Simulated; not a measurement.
# Two runs on Al

System: Al (8 atoms in the cell).
Method of run A: DFT PBEsol, scalar-relativistic, plane waves, PAW, no spin polarisation.

The structure derives from a Materials Project entry. Text and figures count atoms from 1; the logs count them from 0 in places.

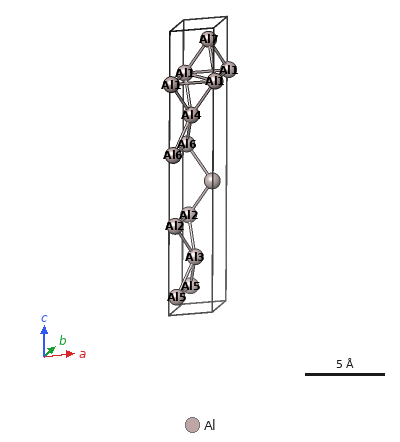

The input geometry (ball-and-stick view of the cell of the calculation, set on other vectors, seen slightly off an axis; atoms are numbered from 1 in the order of the input). An atom can appear more than once, as a periodic image. Near neighbours in the periodic cell (some may lie outside the picture): Al has 12 Al at 2.84 to 2.85 Å; Al has 11 Al at 2.61 to 2.90 Å.

## Input file, run A
```yaml
crystal:
  lattice:
    - [-2.8362844918, 0.0, 0.0]
    - [-1.4181422459, -2.4562944223, 0.0]
    - [-0.5672568984, 0.0, 18.6442989101]
  atoms:
    - { symbol: Al, position: [-0.0375, 0.0, 0.1875] }
    - { symbol: Al, position: [-0.1375, 0.0, 0.6875] }
    - { symbol: Al, position: [0.1708333333, 0.3333333333, 0.8125] }
    - { symbol: Al, position: [0.2708333333, 0.3333333333, 0.3125] }
    - { symbol: Al, position: [-0.1875, 0.0, 0.9375] }
    - { symbol: Al, position: [-0.0875, 0.0, 0.4375] }
    - { symbol: Al, position: [0.6541666667, 0.6666666667, 0.0625] }
    - { symbol: Al, position: [0.5541666667, 0.6666666667, 0.5625] }
basis:
  ecutwfc: 420
kpoints:
  mp_grid: { grid: [19, 19, 3] }
hamiltonian:
  xc: pbesol
scf:
  occupations: { method: gaussian, width: 0.15 }
output:
  forces: true
  stress: true
  eigenvalues: true
```

Command:
```bash
dft run input.yaml --threads 2 --pin off --max-ram 5120MiB --backend cpu --events-out ev --progress --plain --runs-dir out
```

Hardware: 2 threads of AMD EPYC (Zen 5), 32 GiB of memory available, shared host.

## Output, shortened to warnings, some set-up lines, iterations and results (run A)
```
Basis set: ecut = 420 eV, 2569 PW (Γ), exchange–correlation on 40×40×250 points (8 copies of the dense FFT grid, shifted against one another)
Symmetry: 1 space group operations
k-points: 542 of 1083 (time reversal used)
Initial density: superposition of atomic densities (neutral atoms: chi_scale 0, normalization atom), corrected by the library's trained network
[...]
SCF iter   1: F=—  HF=-4196.227323 eV  |F-HF|=—  |Δ(HF+E_count)|=         —  Δρ=1.23e-3  dr2=4.27e-3  ethr=1.77e-3  ⟨swp⟩=6.5  Hψ=63451  notcnv=0  defer=8
SCF iter   2: F=—  HF=-4196.227268 eV  |F-HF|=—  |Δ(HF+E_count)|=   5.47e-5  Δρ=7.32e-4  dr2=1.24e-3  ethr=1.78e-5  ⟨swp⟩=1.5  Hψ=15987  notcnv=0  defer=8
SCF iter   3: F=—  HF=-4196.227128 eV  |F-HF|=—  |Δ(HF+E_count)|=   1.41e-4  Δρ=8.03e-5  dr2=1.11e-5  ethr=5.17e-6  ⟨swp⟩=1.1  Hψ=10112  notcnv=0  defer=8
SCF iter   4: F=—  HF=-4196.227109 eV  |F-HF|=—  |Δ(HF+E_count)|=   1.90e-5  Δρ=1.53e-5  dr2=3.71e-7  ethr=4.63e-8  ⟨swp⟩=2.5  Hψ=16296  notcnv=0  defer=8
SCF iter   5: F=-4196.227109 eV  HF=-4196.227109 eV  |F-HF|=6.30e-9  |Δ(HF+E_count)|=   1.08e-7  Δρ=2.55e-6  dr2=1.09e-8  ethr=1.55e-9  ⟨swp⟩=1.6  Hψ=13627  notcnv=0  defer=8
SCF iter   6: F=-4196.227109 eV  HF=-4196.227109 eV  |F-HF|=1.63e-10  |Δ(HF+E_count)|=   3.18e-9  Δρ=2.95e-7  dr2=2.25e-10  ethr=4.54e-11  ⟨swp⟩=5.2  Hψ=43259  notcnv=0
SCF 1 converged in 6 iterations: F = -4196.227109 eV  dr2 = 2.25e-10
SCF converged after 6 iterations
Free energy (F): -4196.227109 eV
Harris-Foulkes:  -4196.227109 eV  (|F-HF|=1.63e-10)
Internal energy: -4196.192216 eV  (E = F + TS)
E sigma→0 (E₀):  -4196.209663 eV
Entropy (-TS):   -0.034892 eV (-4.362 meV/atom)
Fermi energy:    8.044228 eV
--- Per-component energies (eV) ---
  E_band       = 86.150393
  E_kinetic    = 184.553335
  E_local      = 79.768971  (includes V_loc(G=0)·N_el)
  E_nonlocal   = 83.563478
  E_hartree    = 0.849994
  E_xc         = -316.056665
  E_vxc        = -234.302948  (∫ρ·V_xc dr)
  E_paw        = -3637.908669  (= ΣΔE_a)
  E_vpaw       = -29.132402  (= ΣTr[D̂ρ^β])
  E_aug_tail   = -0.000020  (compensation charges beyond the density's cutoff)
  E_ewald      = -591.115752
  E_core_change = 0.153112  (= ΣΔE_core)
  E_smearing   = -0.034892  (= −TS)
  E_closure    = 0.000000  (closes the sum)
  Σ components = -4196.227109   (vs F -4196.227109, Δ=0.00e0)
--- Forces (eV/Å), atoms counted from 1 ---
  atom   1  Al    -0.03367707     0.00561678    -0.02410584
  atom   2  Al    -0.00510028    -0.00572663     0.00004798
  atom   3  Al    -0.02627979     0.00990143    -0.00758712
  atom   4  Al     0.00402634    -0.00473408     0.00500288
  atom   5  Al    -0.20082316    -0.17360903    -0.27899278
  atom   6  Al    -0.00247512    -0.00003415     0.00304986
  atom   7  Al     0.26253318     0.16901046     0.30328319
  atom   8  Al     0.00179579    -0.00042473    -0.00069810
  max |Σ_I F_I| component: 1.11e-7 eV/Å
--- Stress (GPa, compression-positive) ---
       -0.014444       0.108214       0.706778
        0.108214       0.008910       0.474133
        0.706778       0.474133       1.033492
  P = ⅓ Tr σ = 0.3427 GPa (3.427 kbar)
```

For run B the input was changed thus:
```diff
-    - [-0.5672568984, 0.0, 18.6442989101]
+    - [-1.4181422459, 0.0, 18.6442989101]
-    - { symbol: Al, position: [-0.0375, 0.0, 0.1875] }
-    - { symbol: Al, position: [-0.1375, 0.0, 0.6875] }
-    - { symbol: Al, position: [0.1708333333, 0.3333333333, 0.8125] }
-    - { symbol: Al, position: [0.2708333333, 0.3333333333, 0.3125] }
-    - { symbol: Al, position: [-0.1875, 0.0, 0.9375] }
-    - { symbol: Al, position: [-0.0875, 0.0, 0.4375] }
-    - { symbol: Al, position: [0.6541666667, 0.6666666667, 0.0625] }
-    - { symbol: Al, position: [0.5541666667, 0.6666666667, 0.5625] }
+    - { symbol: Al, position: [-0.09375, 0.0, 0.1875] }
+    - { symbol: Al, position: [-0.34375, 0.0, 0.6875] }
+    - { symbol: Al, position: [-0.0729166667, 0.3333333333, 0.8125] }
+    - { symbol: Al, position: [0.1770833333, 0.3333333333, 0.3125] }
+    - { symbol: Al, position: [-0.46875, 0.0, 0.9375] }
+    - { symbol: Al, position: [-0.21875, 0.0, 0.4375] }
+    - { symbol: Al, position: [0.6354166667, 0.6666666667, 0.0625] }
+    - { symbol: Al, position: [0.3854166667, 0.6666666667, 0.5625] }
```

Predict how the results change.

With the same functional and potentials, run B lies 19.2 meV per atom higher. The pressure goes from 0.34 to 1.01 GPa. The largest force goes from 0.435 to 1.061 eV/Å. The number of SCF iterations is the same. The plane waves at Γ go from 2569 to 2551.

## Output, shortened to warnings, some set-up lines, iterations and results (run B)
```
Warning: crystal.symmetry: narrowed to the stabiliser of the k-point mesh — unitary ops 2 → 1; excluded 1 operation that carries a point of the 19×19×3 mesh (shift [0, 0, 0]) off the mesh (the run samples exactly the mesh kpoints.mp_grid names, as under crystal.symmetry.detect: false, and its converged state has the mesh's symmetry, not the crystal's; ε∞, the Born charges and the force constants …
Basis set: ecut = 420 eV, 2551 PW (Γ), exchange–correlation on 40×40×250 points (8 copies of the dense FFT grid, shifted against one another)
Symmetry: 1 space group operations
k-points: 542 of 1083 (time reversal used)
Initial density: superposition of atomic densities (neutral atoms: chi_scale 0, normalization atom), corrected by the library's trained network
[...]
SCF iter   1: F=—  HF=-4196.073736 eV  |F-HF|=—  |Δ(HF+E_count)|=         —  Δρ=1.38e-3  dr2=5.22e-3  ethr=1.77e-3  ⟨swp⟩=6.5  Hψ=63573  notcnv=0  defer=12
SCF iter   2: F=—  HF=-4196.073507 eV  |F-HF|=—  |Δ(HF+E_count)|=   2.29e-4  Δρ=8.27e-4  dr2=1.60e-3  ethr=2.18e-5  ⟨swp⟩=1.4  Hψ=15764  notcnv=0  defer=12
SCF iter   3: F=—  HF=-4196.073280 eV  |F-HF|=—  |Δ(HF+E_count)|=   2.27e-4  Δρ=8.41e-5  dr2=2.93e-5  ethr=6.66e-6  ⟨swp⟩=1.4  Hψ=11347  notcnv=0  defer=12
SCF iter   4: F=—  HF=-4196.073241 eV  |F-HF|=—  |Δ(HF+E_count)|=   3.96e-5  Δρ=1.73e-5  dr2=1.12e-6  ethr=1.22e-7  ⟨swp⟩=2.0  Hψ=14527  notcnv=0  defer=12
SCF iter   5: F=-4196.073240 eV  HF=-4196.073240 eV  |F-HF|=1.48e-8  |Δ(HF+E_count)|=   2.20e-7  Δρ=4.05e-6  dr2=2.69e-8  ethr=4.65e-9  ⟨swp⟩=1.1  Hψ=10084  notcnv=0  defer=12
SCF iter   6: F=-4196.073240 eV  HF=-4196.073240 eV  |F-HF|=8.18e-10  |Δ(HF+E_count)|=   8.69e-9  Δρ=5.92e-7  dr2=1.09e-9  ethr=1.12e-10  ⟨swp⟩=5.3  Hψ=43934  notcnv=0
SCF 1 converged in 6 iterations: F = -4196.073240 eV  dr2 = 1.09e-9
SCF converged after 6 iterations
Free energy (F): -4196.073240 eV
Harris-Foulkes:  -4196.073240 eV  (|F-HF|=8.18e-10)
Internal energy: -4196.035191 eV  (E = F + TS)
E sigma→0 (E₀):  -4196.054216 eV
Entropy (-TS):   -0.038049 eV (-4.756 meV/atom)
Fermi energy:    8.028625 eV
--- Per-component energies (eV) ---
  E_band       = 86.063137
  E_kinetic    = 184.759705
  E_local      = 79.170375  (includes V_loc(G=0)·N_el)
  E_nonlocal   = 83.943358
  E_hartree    = 0.902887
  E_xc         = -316.122459
  E_vxc        = -234.367945  (∫ρ·V_xc dr)
  E_paw        = -3638.031818  (= ΣΔE_a)
  E_vpaw       = -29.248107  (= ΣTr[D̂ρ^β])
  E_aug_tail   = -0.000020  (compensation charges beyond the density's cutoff)
  E_ewald      = -590.810331
  E_core_change = 0.153112  (= ΣΔE_core)
  E_smearing   = -0.038049  (= −TS)
  E_closure    = 0.000000  (closes the sum)
  Σ components = -4196.073240   (vs F -4196.073240, Δ=0.00e0)
--- Forces (eV/Å), atoms counted from 1 ---
  atom   1  Al     0.00002684     0.01641483    -0.06179017
  atom   2  Al     0.00035904    -0.01434245    -0.00052606
  atom   3  Al     0.00058126     0.03359486    -0.01914036
  atom   4  Al    -0.00008578    -0.01376907     0.01048744
  atom   5  Al    -0.00041867    -0.53198515    -0.86443002
  atom   6  Al    -0.00045452    -0.00099825     0.01159593
  atom   7  Al    -0.00032877     0.51129461     0.92919854
  atom   8  Al     0.00032069    -0.00020914    -0.00539557
  max |Σ_I F_I| component: 2.68e-7 eV/Å
--- Stress (GPa, compression-positive) ---
        0.133776       0.004650       0.033664
        0.004650       0.330219       1.378996
        0.033664       1.378996       2.573215
  P = ⅓ Tr σ = 1.0124 GPa (10.124 kbar)
```

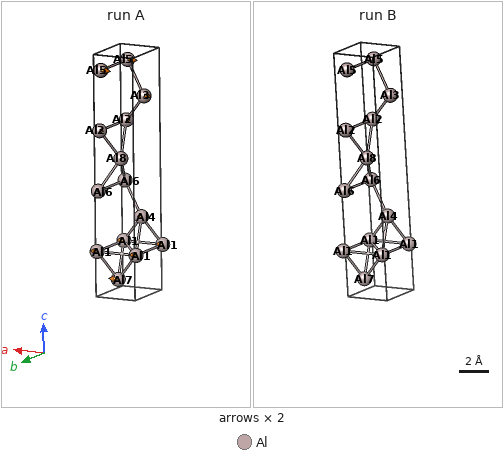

The two input geometries at one scale (ball-and-stick view of the cell of the calculation, seen at an oblique angle). The orange arrows on the first give the shifts of the atoms relative to the cell, with their mean removed, magnified 2 times. The largest moves relative to the cell, 0.37 Å, are those of Al5 and Al7. (The mean shift of all atoms is removed.) The drawn cell changes at constant volume: a = b stay at 2.836 Å, c 18.653 → 18.698 Å (+0.2 %), α 89.1° → 87.8°, β 88.3° → 85.7°. Among the contacts that change: Al5–Al7 2.904 → 3.182 Å.

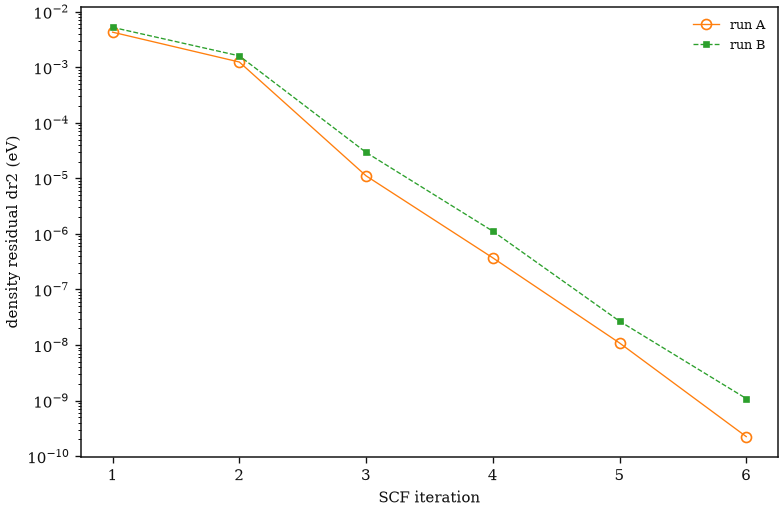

Convergence of the two runs: density residual dr2 against the SCF iteration. Run A takes 6 iterations in all, and run B takes 6.

## The two runs side by side

| quantity | run A | run B |
| --- | --- | --- |
| outcome | converged | converged |
| free energy per atom (eV) | −524.5284 | −524.5092 |
| energy per atom, smearing taken to zero (eV) | −524.5262 | −524.5068 |
| gap on the mesh (eV) | 0.00 | 0.00 |
| pressure (GPa) | 0.34 | 1.01 |
| largest force (eV/Å) | 0.435 | 1.061 |
| SCF iterations | 6 | 6 |
| irreducible k-points | 542 | 542 |
| plane waves at Γ | 2569 | 2551 |
| wall time (shared host) | 18 s | 18 s |

For run B: Warnings: the k-point mesh lowers the symmetry that the run can use.
